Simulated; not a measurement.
# V_Li (site 2) in Li3VO4 (Pmn2_1), charge 0, part 2 of 2

Aim: the structure, spin and electronic states of V_Li (site 2) in Li3VO4 (Pmn2_1) with charge 0. The model is a cell of 64 host atoms with 1 Li taken out.

Plane-wave PAW DFT, PBEsol; relaxation and single points of a defect supercell.

So far: Starting point; Relaxing the atoms, PBEsol.

### 3. Levels and charges at this geometry

Level of this step: plane-wave PAW DFT, PBEsol; single point of a neutral defect supercell on the structure relaxed with PBEsol.

Defect states can disperse in a cell of this size, so the energy is taken again at a 2×2×2 shifted mesh, on the relaxed structure. This run also reports how far each state near the gap is spread, and the spin density at the nuclei.

The sampling is now a 2×2×2 shifted mesh.

q0_M1.point/input.yaml reads:

```yaml
crystal:
  checkpoint: "../q0_M1.relax.run"
  host: checkpoint
basis:
  ecutwfc: 420
  xc_grid: 2
hamiltonian:
  xc: pbesol
kpoints:
  mp_grid: { grid: [2, 2, 2], shift: [0.5, 0.5, 0.5] }
magnetization:
  spin_polarized: true
  initial_magnetization: 1
  spin_locking: { lock_magnetization: hard }
scf:
  occupations: { method: fermi_dirac, width: 0.01 }
  max_iter: 100
output:
  forces: true
  eigenvalues: true
  charged_corrections:
    epsilon: [3.25, 3.13, 3.33]
    static_epsilon: [6.65, 6.29, 7.7]
    defect_position: [0.088618, 0.255338, 0.333281]
  eigenstates: { localisation: true }
  populations: true
  efg: {}
checkpoint:
  read: "../q0_M1.relax.run"
  write: "../q0_M1.point.run"
  compress: false
  write_wavefunctions: false
  write_every: 100000
```

The run is started by

```
$ dft run input.yaml --threads 4 --pin off --max-ram 7536MiB --backend cpu --events-out ev --progress --plain --runs-dir out
```

Numbers of over 12 decimals in the logs are rounded to 6 here.

Output:

```text
[...]
crystal.checkpoint: the structure is that of <dir>, a `relax` run, at its step 6: its result, under pbesol at a charge of 0 e; 63 atoms read, 0 with a starting moment; crystal.structure_sha256 for this input is
[...]
Crystal: 63 atoms, lattice volume = 670.475 Å³
Basis set: ecut = 420 eV, 13091 PW (Γ), exchange–correlation on 144×144×144 points (8 copies of the dense FFT grid, shifted against one another)
Bands: 246, of which v1, the nominal top of the filled ones, is band 183 counted from 1 (182 counted from 0)
Symmetry: 1 space group operations
[...]
k-points: 4 of 8 (time reversal used)
[...]
Stability of the state it starts from, as read at its close in the collinear treatment: not read negative (Ritz values of 1 − χ₀K, real part plus size of imaginary part, from 0.95 to 1.1, by its mixing steps under no symmetry); [...]
Starting moments: Σ|m| = 1 μB on 63 of 63 sites; this step starts from the density that it was given
[...]
iter 1 solved again at ethr=2.50e-5 eV; its pass at ethr=3.10e-3 eV (dr2=9.12e-2 eV) is discarded
SCF iter   1: F=—  HF=-45764.859139 eV  |F-HF|=—  |Δ(HF+E_count)|=         —  Δρ=3.05e-3 (↑8.52e-5 ↓3.05e-3)  dr2=9.05e-2  dr2_m=1.43e-2  M=1.000 μB ∫|m|=1.273 μB  β_m=0.30  ethr=2.50e-5  ⟨swp⟩=5.0  Hψ=10162  notcnv=0  defer=2
[...]
spin=Collinear: Kerker preconditioning applied to the charge; magnetization (m = ρ↑ − ρ↓) channel mixes plain (no charge-response kernel on spin).
SCF iter   2: F=—  HF=-45764.857286 eV  |F-HF|=—  |Δ(HF+E_count)|=   1.85e-3  Δρ=1.63e-3 (↑6.21e-4 ↓1.63e-3)  dr2=2.70e-2  dr2_m=2.82e-3  M=1.000 μB ∫|m|=1.272 μB  β_m=0.26  ethr=2.48e-5  ⟨swp⟩=2.0  Hψ=2438  notcnv=0
[...]
SCF iter  22: F=-45764.854765 eV  HF=-45764.854765 eV  |F-HF|=1.53e-9  |Δ(HF+E_count)|=   1.14e-9  Δρ=3.12e-7 (↑1.56e-7 ↓3.12e-7)  dr2=2.40e-9  dr2_m=1.61e-10  M=1.000 μB ∫|m|=1.274 μB  ethr=4.12e-12  ⟨swp⟩=2.0  Hψ=3379  notcnv=0
SCF 1 converged in 22 iterations: F = -45764.854765 eV  dr2 = 2.40e-9
[...]
SCF converged after 22 iterations
[...]
Magnetization: 1.0000 μB (183.0000 up, 182.0000 down)
Absolute magnetization: 1.2742 μB (∫|ρ↑−ρ↓|, with the PAW one-centre terms)
[...]
Per-site moments (μB) at R_I (Å): [(0.000115919, 0.789116), (0.000506334, 0.795310), (0.000313867, 0.785093), [... 60 left out ...]
Free energy (F): -45764.854765 eV
[...]
Internal energy: -45764.846142 eV  (E = F + TS)
E sigma→0 (E₀):  -45764.850454 eV
Entropy (-TS):   -0.008624 eV (-0.137 meV/atom)
Fermi energy:    2.999034 (↑ 4.943939, ↓ 2.999034) eV
[...]
--- Forces (eV/Å), atoms counted from 1 ---
  atom   1  Li     0.01569985    -0.01173049    -0.00765785
  atom   2  Li    -0.01780860    -0.01182014    -0.00617213
  [... 2 atoms left out ...]
  atom   5  Li    -0.01346504     0.00893279     0.00067785
  [... 2 atoms left out ...]
  atom   8  Li    -0.01168568     0.00631647     0.00052620
  [... 1 atom left out ...]
  atom  10  Li     0.01219395     0.00925124     0.00257325
  atom  11  Li     0.01183944     0.00669613     0.00030893
  [... 17 atoms left out ...]
  atom  29  V     -0.00084315    -0.09643684    -0.05641019
  [... 2 atoms left out ...]
  atom  32  O      0.02700265     0.01823001     0.00927870
  [... 7 atoms left out ...]
  atom  40  O     -0.02857946     0.02124988     0.01115323
  [... 12 atoms left out ...]
  atom  53  O      0.00025504    -0.01559234     0.06504088
  atom  54  O      0.00178216    -0.03568653    -0.06686957
  [... 7 atoms left out ...]
  atom  62  O     -0.00031452     0.00977563     0.02919022
  [... 1 atom left out ...]
  max |Σ_I F_I| component: 9.80e-6 eV/Å
--- PAW observables at the nuclei: V_zz in 10²¹ V/m², potentials from the cell's mean, atoms counted from 1 ---
  [... 8 lines on atoms farther from the defect left out ...]
  atom   5  Li V_zz =    -0.042067   η = 0.1951   by run symmetry: allowed
            electrostatic potential = -167.694437 V   contact ρ = 93.068318 e/Å³   contact ρ_s (e/Å³): all electrons -0.001043, valence -0.000980
  [... 4 lines on atoms farther from the defect left out ...]
  atom   8  Li V_zz =    +0.047717   η = 0.9647   by run symmetry: allowed
[...]
atom  10  Li V_zz =    -0.041825   η = 0.1888   by run symmetry: allowed
[...]
atom  11  Li V_zz =    +0.047963   η = 0.9471   by run symmetry: allowed
[...]
atom  29  V  V_zz =    +1.345661   η = 0.8038   by run symmetry: allowed
[...]
atom  32  O  V_zz =    +2.499085   η = 0.7332   by run symmetry: allowed
[...]
atom  40  O  V_zz =    +2.466951   η = 0.7387   by run symmetry: allowed
[...]
atom  53  O  V_zz =    -1.744858   η = 0.2221   by run symmetry: allowed
[...]
atom  54  O  V_zz =    +3.069232   η = 0.7396   by run symmetry: allowed
[...]
atom  62  O  V_zz =    -2.190234   η = 0.7722   by run symmetry: allowed
[...]
--- Band table (eV; the first three rows and the last of 8) ---
[...]
[... further k-points left out ...]
--- Löwdin populations: 63 sites ---
  site symbol       q [e]    m [muB]
     0     Li      2.2579    -0.0006
     1     Li      2.2616    -0.0008
  [... 2 atoms left out ...]
     4     Li      2.2584    -0.0010
  [... 2 atoms left out ...]
     7     Li      2.2585    -0.0008
  [... 1 atom left out ...]
     9     Li      2.2584    -0.0010
    10     Li      2.2585    -0.0008
  [... 17 atoms left out ...]
    28      V     11.6754    -0.0290
  [... 2 atoms left out ...]
    31      O      6.6873     0.1326
  [... 7 atoms left out ...]
    39      O      6.6876     0.1312
  [... 12 atoms left out ...]
    52      O      6.7987     0.0856
    53      O      6.6908     0.1458
  [... 7 atoms left out ...]
    61      O      6.6951     0.1006
  [... 1 atom left out ...]
  spilling = 0.005924 (of n_electrons = 365.000000)
```

It took 2.6 min on 4 threads of Arm Neoverse V1, shared host; peak memory 3.6 GiB.

In the SCF lines HF is the Harris–Foulkes energy and dr2 the Hartree energy of the density residual, in eV; the loop may stop once dr2 is under the threshold and the program's other checks hold. Hψ counts applications of the Hamiltonian.

Under PBEsol at a 2×2×2 shifted mesh the largest force component on this structure is 0.18 eV/Å, so it isn't at rest in these settings.

States next to the filling edge at the first k-point, on the run's own zero (eigenstates.tsv). The participation number counts the atoms that a state is spread over, of 63; bands count from 0.

```csv
spin,band,energy (eV),occupation,participation,largest share on,share
down,177,2.809,1.00,25.1,O54,0.08
down,178,2.829,1.00,13.3,O44,0.15
down,179,2.859,1.00,20.3,O54,0.09
down,180,2.949,0.99,8.1,O62,0.28
down,181,2.969,0.95,13.8,O54,0.20
down,182,3.002,0.42,10.8,O32,0.18
down,183,7.043,0.00,9.4,V31,0.24
down,184,7.060,0.00,7.8,V31,0.29
down,185,7.075,0.00,9.3,V28,0.27
down,186,7.097,0.00,7.6,V28,0.33
down,187,7.115,0.00,5.5,V31,0.34
up,177,2.772,1.00,26.0,O47,0.06
up,178,2.783,1.00,29.0,O63,0.06
up,179,2.787,1.00,24.9,O44,0.09
up,180,2.791,1.00,22.8,O52,0.08
up,181,2.819,1.00,18.2,O62,0.15
up,182,2.826,1.00,22.2,O40,0.10
up,183,7.041,0.00,9.2,V31,0.24
up,184,7.059,0.00,7.8,V31,0.29
up,185,7.074,0.00,9.3,V28,0.27
up,186,7.095,0.00,7.9,V28,0.32
up,187,7.113,0.00,5.4,V31,0.32
```

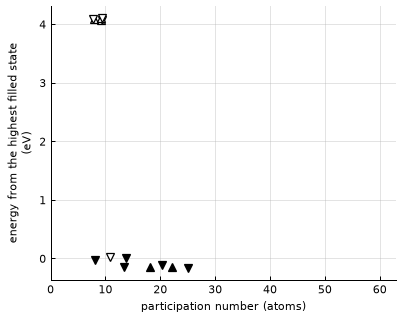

States next to the filling edge at the first k-point: energy against spread. Filled marks are occupied, open marks empty; triangles up and down are the spins.

Löwdin populations of the atoms near the centre, and their excess over far atoms of the same element, which can also hold differences between inequivalent host sites (the log counts sites from 0):

```csv
atom,distance from the centre (Å),electrons,excess
O62,2.11,6.695,-0.112
O54,2.13,6.691,-0.117
O40,2.16,6.688,-0.120
O32,2.16,6.687,-0.120
O53,2.93,6.799,-0.009
Li10,3.02,2.258,-0.003
Li11,3.02,2.258,-0.003
Li5,3.02,2.258,-0.003
```

The largest moments in the atoms' spheres: O54 0.11, O32 0.10, O40 0.10, O62 0.07, O53 0.06, O41 0.06 μB.

Isotropic hyperfine couplings from the contact spin densities (Fermi contact term with core polarisation, no dipolar part), the largest:

| atom | isotope | distance from the centre (Å) | contact spin density (e/Å³) | A (MHz) |
| --- | --- | --- | --- | --- |
| V30 | 51V | 3.13 | -0.0514 | -9.0 |
| V24 | 51V | 3.18 | -0.0467 | -8.2 |
| V25 | 51V | 3.17 | -0.0462 | -8.1 |
| V29 | 51V | 3.04 | -0.0420 | -7.3 |
| O54 | 17O | 2.13 | 0.0460 | -4.1 |
| O32 | 17O | 2.16 | 0.0388 | -3.5 |
| O40 | 17O | 2.16 | 0.0385 | -3.5 |
| O62 | 17O | 2.11 | 0.0279 | -2.5 |
| O53 | 17O | 2.93 | 0.0234 | -2.1 |
| Li17 | 7Li | 6.28 | 0.00816 | 2.1 |

From the caveats of place-levels on the PBEsol run of this state at a 2×2×2 shifted mesh, each cut to its opening words:

- charge 0 (1 μB): its displacements don't fall off away from the defect: farther atoms stand 0.018 Å off the host's places

### 4. What came out

| Property | Result |
| --- | --- |
| charge | 0 |
| total moment | 1.00 μB, locked in the input |
| energy gained in the first finished relaxation of this state as set up | 1.43 eV, from the randomly displaced start |
| largest displacement from the ideal sites | 0.18 Å |
| atoms nearest to the centre | O 2.11, O 2.13, O 2.16, O 2.16, O 2.93, Li 3.02, Li 3.02, Li 3.02, Li 3.03, V 3.04 Å |
| states at the filling edge | filled in part |
| largest moment in an atom's sphere | 0.11 μB on O54 |

At charge 0 the cell relaxes by 1.43 eV from its start (a figure that depends in part on that start) in its first finished relaxation; after the last one (PBEsol) atoms stand up to 0.18 Å from the ideal sites. place-levels (PBEsol) holds charge 0 at 1 μB, and puts (+1/0) at 0.00 eV (with band filling) and (0/−1) at 0.37 eV above the valence top, with a gap of 4.05 eV. The energy fell by 1.428 eV from the randomly displaced start; against the sites as typed, O32 ends farthest off, by 0.18 Å, once the mean shift is taken out. Under PBEsol at a 2×2×2 shifted mesh, some levels at the filling edge are filled in part, under a smearing of 0.01 eV. What this leaves open: PBEsol makes the gap too small and tends to spread out bound carriers; force components of up to 0.18 eV/Å remain in a run at the final settings.

[Logs are printed without paths, hosts, clocks, repeated set-up lines and the standing remarks that a program may print on its own settings, such as how far it seeks lower states.]

[Hosts, paths, dates, database ids (printed as entryN), source tags and the programs' standing remarks are cut or masked in the printed files.]

[A defect's name tells the site on which it was built; relaxed atoms can leave that site.]

[For some hosts the program warned that the k-mesh of the response run may be too coarse for force constants and the static dielectric constant; such warnings are not shown here.]
